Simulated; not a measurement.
**C₂Cl₃F₃: single points with varied inputs**

Aim: run C₂Cl₃F₃ under a spread of inputs, and see what each costs and gives.

The runs use an electronic-structure code, Gaussian basis; the settings change from run to run.

### 1 The relaxed structure

The geometry comes from an earlier relaxation with PBE0-D4 in a triple-zeta def2 set; it is a stationary point, not always the lowest conformer.

8 atoms, charge 0, spin multiplicity 1.

Atoms are counted from 1 here; the program's logs count them from 0.

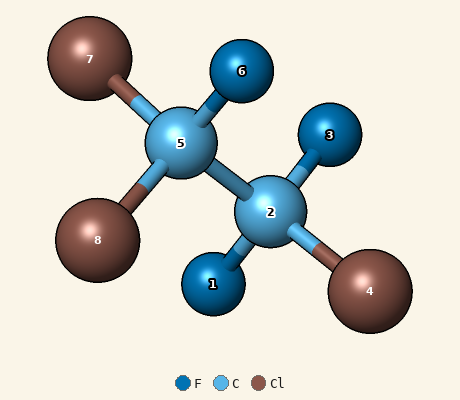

The structure; colours as in the key; atoms are numbered from 1 in the order of the file.

Geometry (Å):

```
atom    x (Å)    y (Å)    z (Å)
  F1  -1.1353  -0.9588   0.9250
  C2  -0.3558   0.0929   0.7016
  F3   0.5391   0.1703   1.6843
 Cl4  -1.3222   1.5603   0.6903
  C5   0.4032  -0.0899  -0.6484
  F6   1.1766   0.9839  -0.8372
 Cl7   1.4239  -1.5184  -0.5375
 Cl8  -0.7295  -0.2403  -1.9780
```

### 2 revPBE0/cc-pVTZ-DK

Options: charge +1, multiplicity 2, density fitting with cc-pVTZ-jkfit, D3(BJ) dispersion.

in.yaml reads:

```yaml
crystal:
  periodic: [false, false, false]
  atoms:
    - {symbol: F, position_ang: [-1.135279, -0.958843, 0.924977]}
    - {symbol: C, position_ang: [-0.355804, 0.092903, 0.701641]}
    - {symbol: F, position_ang: [0.539089, 0.170336, 1.684277]}
    - {symbol: Cl, position_ang: [-1.322217, 1.560276, 0.690262]}
    - {symbol: C, position_ang: [0.403171, -0.089864, -0.648431]}
    - {symbol: F, position_ang: [1.176619, 0.983863, -0.837169]}
    - {symbol: Cl, position_ang: [1.423903, -1.518407, -0.537529]}
    - {symbol: Cl, position_ang: [-0.729472, -0.240265, -1.978027]}
basis:
  gaussian: {orbitals: cc-pVTZ-DK, fitting: {mean_field: cc-pVTZ-jkfit}}
total_charge: 1
magnetization: {spin_polarized: true, initial_magnetization: 1}
hamiltonian: {xc: {name: revPBE0}, dispersion: d3bj}
output: {forces: true}
```

Launch:

```sh
$ dft run in.yaml --threads 2 --pin off --events-out ev --progress --plain --max-ram 32768MiB --backend cpu
```

Output, shortened:

```text
Functional definition: revPBE0
  name "revPBE0"
  cite "Zhang & Yang, Phys. Rev. Lett. 80, 890 (1998) doi:10.1103/PhysRevLett.80.890"
  cite "Adamo & Barone, J. Chem. Phys. 110, 6158 (1999) doi:10.1063/1.478522"
  cite "Perdew, Burke & Ernzerhof, Phys. Rev. Lett. 77, 3865 (1996) doi:10.1103/PhysRevLett.77.3865"
[...]
758 factors; integrals over basis functions are off by at most 8.3e-1 eV
[...]
mean field -47899.05611262 eV, -1760.2578449925 hartree, gradient 1.1e-5 eV, S^2 0.755036; 6 other end points of the search recorded, 0 dependent functions left out
[...]
reference -47899.05613931 eV, -1760.2578459731 hartree; 45, 44 occupied and 207, 208 virtual orbitals, 758 factors
Total energy: -47899.63869494 eV, -1760.2792544980 hartree
Relativity: scalar
Atom 0 at    -1.135279    -0.958843     0.924977 Å, force     0.088096     0.246756    -0.202426 eV/Å
Atom 1 at    -0.355804     0.092903     0.701641 Å, force     0.055376    -1.037372     0.855399 eV/Å
Atom 2 at     0.539089     0.170336     1.684277 Å, force    -0.111864     0.165501    -0.350324 eV/Å
Atom 3 at    -1.322217     1.560276     0.690262 Å, force    -0.121672     0.227084    -0.404620 eV/Å
Atom 4 at     0.403171    -0.089864    -0.648431 Å, force     0.800790     1.376874     0.687978 eV/Å
Atom 5 at     1.176619     0.983863    -0.837169 Å, force    -0.302078    -0.482525    -0.045465 eV/Å
Atom 6 at     1.423903    -1.518407    -0.537529 Å, force    -0.401574    -0.126908    -0.500772 eV/Å
Atom 7 at    -0.729472    -0.240265    -1.978027 Å, force    -0.007074    -0.369409    -0.039768 eV/Å
Dipole moment:    -0.073868    -0.094335    -0.388206 e Å
```

It took 45 s on 2 threads of AMD EPYC 7R13, shared host; peak memory 0.84 GiB.

Largest force 1.735 eV/Å, ⟨S²⟩ 0.755.

### 3 rPW86-PBE/STO-3G

Set apart from the defaults: multiplicity 3, D3(BJ) with three-body dispersion.

Changes to in.yaml since step 2:

```diff
@@ -12,6 +12,4 @@
 basis:
-  gaussian: {orbitals: cc-pVTZ-DK, fitting: {mean_field: cc-pVTZ-jkfit}}
-total_charge: 1
-magnetization: {spin_polarized: true, initial_magnetization: 1}
-hamiltonian: {xc: {name: revPBE0}, dispersion: d3bj}
-output: {forces: true}
+  gaussian: {orbitals: STO-3G}
+magnetization: {spin_polarized: true, initial_magnetization: 2}
+hamiltonian: {xc: {name: rPW86-PBE}, dispersion: d3bjatm}
```

Launched as before.

Output:

```text
Functional definition: rPW86-PBE
  name "rPW86-PBE"
  cite "Murray, Lee & Langreth, J. Chem. Theory Comput. 5, 2754 (2009) doi:10.1021/ct900365q"
  cite "Perdew, Burke & Ernzerhof, Phys. Rev. Lett. 77, 3865 (1996) doi:10.1103/PhysRevLett.77.3865"
  parent pbe
  exchange = rpw86_x
  correlation = pbe_c
669 factors; integrals over basis functions are off by at most 3.5e-5 eV
mean field evaluation 1: about -47269.5873 eV, gradient 2.4e1 eV
mean field evaluation 2: about -47243.3896 eV, gradient 6.2e1 eV
mean field evaluation 4: about -47265.9905 eV, gradient 2.3e1 eV
mean field evaluation 8: about -47275.3838 eV, gradient 1.8e-1 eV
mean field evaluation 16: about -47275.3155 eV, gradient 2.4e-5 eV
mean field evaluation 32: about -47272.8932 eV, gradient 8.4e0 eV
mean field evaluation 64: about -47274.9216 eV, gradient 3.6e0 eV
mean field -47275.31552801 eV, -1737.3358012947 hartree, gradient 3.3e-6 eV, S^2 2.000944; 10 other end points of the search recorded, 0 dependent functions left out
reference -47275.31558136 eV, -1737.3358032552 hartree; 46, 44 occupied and 6, 8 virtual orbitals, 669 factors
Total energy: -47275.58677441 eV, -1737.3457694160 hartree
```

Run time: 12 s. Hardware: 2 threads of AMD EPYC 7R13, shared host.

⟨S²⟩ 2.001.

### 4 B3LYP/pcseg-2

This run has charge +1, multiplicity 2, D3(BJ) dispersion.

Changes to in.yaml since step 3:

```diff
@@ -12,4 +12,6 @@
 basis:
-  gaussian: {orbitals: STO-3G}
-magnetization: {spin_polarized: true, initial_magnetization: 2}
-hamiltonian: {xc: {name: rPW86-PBE}, dispersion: d3bjatm}
+  gaussian: {orbitals: pcseg-2}
+total_charge: 1
+magnetization: {spin_polarized: true, initial_magnetization: 1}
+hamiltonian: {xc: {name: B3LYP}, dispersion: d3bj}
+output: {forces: true}
```

Same command.

Output, shortened:

```text
Functional definition: B3LYP
  name "B3LYP"
  cite "Stephens, Devlin, Chabalowski & Frisch, J. Phys. Chem. 98, 11623 (1994) doi:10.1021/j100096a001"
  cite "Becke, Phys. Rev. A 38, 3098 (1988) doi:10.1103/PhysRevA.38.3098"
  cite "Lee, Yang & Parr, Phys. Rev. B 37, 785 (1988) doi:10.1103/PhysRevB.37.785"
  cite "Vosko, Wilk & Nusair, Can. J. Phys. 58, 1200 (1980) doi:10.1139/p80-159"
[...]
1604 factors; their error is unknown
[...]
mean field -47787.74146737 eV, -1756.1671072313 hartree, gradient 3.6e-6 eV, S^2 0.753874; 7 other end points of the search recorded, 0 dependent functions left out
[...]
reference -47787.74172908 eV, -1756.1671168489 hartree; 45, 44 occupied and 207, 208 virtual orbitals, 1604 factors
Total energy: -47788.22760268 eV, -1756.1849723744 hartree
Atom 0 at    -1.135279    -0.958843     0.924977 Å, force    -0.064492     0.016995    -0.131069 eV/Å
Atom 1 at    -0.355804     0.092903     0.701641 Å, force     0.091037    -0.913768     0.662782 eV/Å
Atom 2 at     0.539089     0.170336     1.684277 Å, force     0.057681     0.171574    -0.126422 eV/Å
Atom 3 at    -1.322217     1.560276     0.690262 Å, force    -0.277227     0.461181    -0.318218 eV/Å
Atom 4 at     0.403171    -0.089864    -0.648431 Å, force     0.667375     1.186336     0.703715 eV/Å
Atom 5 at     1.176619     0.983863    -0.837169 Å, force    -0.123561    -0.219050    -0.069781 eV/Å
Atom 6 at     1.423903    -1.518407    -0.537529 Å, force    -0.177653    -0.345843    -0.452513 eV/Å
Atom 7 at    -0.729472    -0.240265    -1.978027 Å, force    -0.173160    -0.357426    -0.268494 eV/Å
Dipole moment:    -0.094686    -0.084158    -0.391737 e Å
```

Wall time 57 s (2 threads of AMD EPYC 7R13, shared host); peak memory 1.3 GiB.

Largest force 1.532 eV/Å, ⟨S²⟩ 0.754.

### 5 SVWN5/def2-TZVPP

Options: atoms shaken by 0.08 Å.

in.yaml reads:

```yaml
crystal:
  periodic: [false, false, false]
  atoms:
    - {symbol: F, position_ang: [-0.996878, -1.004119, 1.076332]}
    - {symbol: C, position_ang: [-0.302647, 0.102405, 0.697669]}
    - {symbol: F, position_ang: [0.546996, 0.211553, 1.741263]}
    - {symbol: Cl, position_ang: [-1.252219, 1.608670, 0.662636]}
    - {symbol: C, position_ang: [0.438390, -0.187781, -0.527950]}
    - {symbol: F, position_ang: [1.130392, 0.975801, -0.863225]}
    - {symbol: Cl, position_ang: [1.455150, -1.601330, -0.583388]}
    - {symbol: Cl, position_ang: [-0.763754, -0.205536, -2.004396]}
basis:
  gaussian: {orbitals: def2-TZVPP}
hamiltonian: {xc: {name: SVWN5}}
output: {forces: true}
```

Launch:

```sh
$ dft run in.yaml --threads 2 --pin off --events-out ev --progress --plain --max-ram 32768MiB --backend cuda --devices 0, --max-vram 18GiB
```

Output, shortened:

```text
Functional definition: SVWN5
  name "SVWN5"
  cite "Dirac, Proc. Camb. Phil. Soc. 26, 376 (1930) doi:10.1017/S0305004100016108"
  cite "Slater, Phys. Rev. 81, 385 (1951) doi:10.1103/PhysRev.81.385"
  cite "Vosko, Wilk & Nusair, Can. J. Phys. 58, 1200 (1980) doi:10.1139/p80-159"
[...]
1710 factors; their error is unknown
[...]
mean field -47607.22729929 eV, -1749.5333339114 hartree, gradient 3.4e-5 eV, S^2 0.000000; 0 other end points of the search recorded, 0 dependent functions left out
[...]
reference -47607.22733028 eV, -1749.5333350502 hartree; 45, 45 occupied and 236, 236 virtual orbitals, 1710 factors
Total energy: -47607.22733028 eV, -1749.5333350502 hartree
Atom 0 at    -0.996878    -1.004119     1.076332 Å, force    -0.613750     0.794428    -1.057379 eV/Å
Atom 1 at    -0.302647     0.102405     0.697669 Å, force    -0.954255    -0.829451     3.518380 eV/Å
Atom 2 at     0.546996     0.211553     1.741263 Å, force     0.623525     0.621669    -0.504638 eV/Å
Atom 3 at    -1.252219     1.608670     0.662636 Å, force     0.258068    -1.044432    -0.236432 eV/Å
Atom 4 at     0.438390    -0.187781    -0.527950 Å, force     0.582768     1.753669    -4.657370 eV/Å
Atom 5 at     1.130392     0.975801    -0.863225 Å, force     0.012009    -1.577327     0.989977 eV/Å
Atom 6 at     1.455150    -1.601330    -0.583388 Å, force    -0.564574     0.837919     0.462923 eV/Å
Atom 7 at    -0.763754    -0.205536    -2.004396 Å, force     0.656209    -0.556476     1.484539 eV/Å
Dipole moment:     0.060595    -0.071639    -0.018245 e Å
```

Run time: 2.4 s. Hardware: 1 × H100 (card shared with other runs) with 2 threads of AMD EPYC 7R13, shared host; peak host memory 0.79 GiB.

Largest force 5.011 eV/Å, dipole 0.46 D.

### 6 revPBE/pcseg-2

Options: multiplicity 3, high accuracy.

in.yaml reads:

```yaml
crystal:
  periodic: [false, false, false]
  atoms:
    - {symbol: F, position_ang: [-1.135279, -0.958843, 0.924977]}
    - {symbol: C, position_ang: [-0.355804, 0.092903, 0.701641]}
    - {symbol: F, position_ang: [0.539089, 0.170336, 1.684277]}
    - {symbol: Cl, position_ang: [-1.322217, 1.560276, 0.690262]}
    - {symbol: C, position_ang: [0.403171, -0.089864, -0.648431]}
    - {symbol: F, position_ang: [1.176619, 0.983863, -0.837169]}
    - {symbol: Cl, position_ang: [1.423903, -1.518407, -0.537529]}
    - {symbol: Cl, position_ang: [-0.729472, -0.240265, -1.978027]}
basis:
  gaussian: {orbitals: pcseg-2}
magnetization: {spin_polarized: true, initial_magnetization: 2}
hamiltonian: {xc: {name: revPBE}}
accuracy: high
output: {forces: true}
```

Launch:

```sh
$ dft run in.yaml --threads 2 --pin off --events-out ev --progress --plain --max-ram 32768MiB --backend cpu
```

Output, shortened:

```text
Functional definition: revPBE
  name "revPBE"
  cite "Zhang & Yang, Phys. Rev. Lett. 80, 890 (1998) doi:10.1103/PhysRevLett.80.890"
  cite "Perdew, Burke & Ernzerhof, Phys. Rev. Lett. 77, 3865 (1996) doi:10.1103/PhysRevLett.77.3865"
[...]
4483 factors; integrals over basis functions are off by at most 1.1e-8 eV
[...]
mean field -47781.94944256 eV, -1755.9542542455 hartree, gradient 9.6e-8 eV, S^2 2.003043; 10 other end points of the search recorded, 0 dependent functions left out
[...]
reference -47781.94944654 eV, -1755.9542543918 hartree; 46, 44 occupied and 206, 208 virtual orbitals, 4483 factors
Total energy: -47781.94944654 eV, -1755.9542543918 hartree
Atom 0 at    -1.135279    -0.958843     0.924977 Å, force    -0.891166    -0.954725     0.317909 eV/Å
Atom 1 at    -0.355804     0.092903     0.701641 Å, force     1.012854    -0.453874    -1.585340 eV/Å
Atom 2 at     0.539089     0.170336     1.684277 Å, force     0.924257     0.027999     1.198967 eV/Å
Atom 3 at    -1.322217     1.560276     0.690262 Å, force    -1.521551     1.957315     0.233257 eV/Å
Atom 4 at     0.403171    -0.089864    -0.648431 Å, force    -2.210346     3.593159     2.642319 eV/Å
Atom 5 at     1.176619     0.983863    -0.837169 Å, force     0.906789     1.090111    -0.309641 eV/Å
Atom 6 at     1.423903    -1.518407    -0.537529 Å, force     3.791552    -4.965056    -0.025310 eV/Å
Atom 7 at    -0.729472    -0.240265    -1.978027 Å, force    -2.012389    -0.294928    -2.472161 eV/Å
Dipole moment:    -0.081549     0.017902    -0.077117 e Å
```

Run time: 81 s. Hardware: 2 threads of AMD EPYC 7R13, shared host; peak memory 2 GiB.

Largest force 6.247 eV/Å, dipole 0.55 D, ⟨S²⟩ 2.003.

(Continued in part 2 of 2.)
